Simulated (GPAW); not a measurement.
# Electron bands of Na₂S

Na₂S (space group Fm3̄m, No. 225), a = 6.547 Å. The plot shows bands calculated in GPAW with the PBE functional (8 × 8 × 8 k-points). Zero is the top of the valence band.

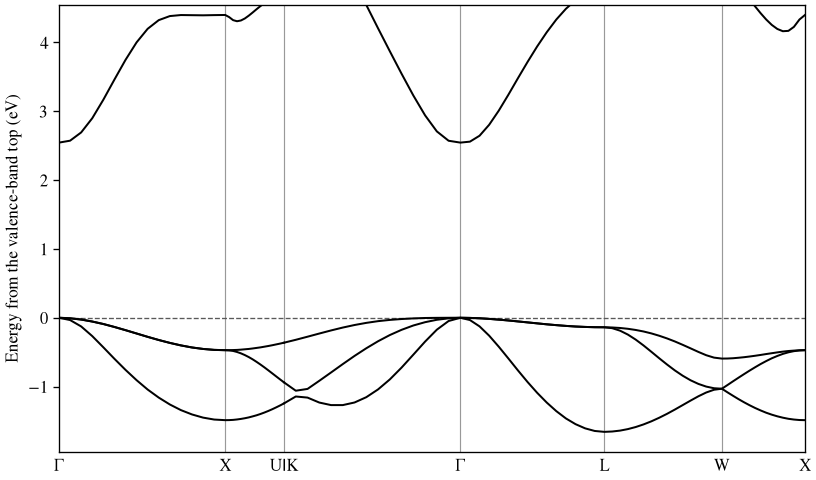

## Questions

1. Where on the path is the highest filled state?
2. Where does the lowest empty state lie?
3. Is the gap on this path direct, and how large is it?

## Answers

1. At Γ.
2. At Γ.
3. Direct, 2.54 eV.

PBE as a rule gives too small a gap, so the measured one is probably larger.

Measured cost: 4.1 min on 2 MPI ranks of Arm Neoverse V1, shared host (GPAW, SCF and bands, PBE, LCAO, Na2S, 3 atoms, k-mesh 8×8×8, dense mesh 10×10×10).
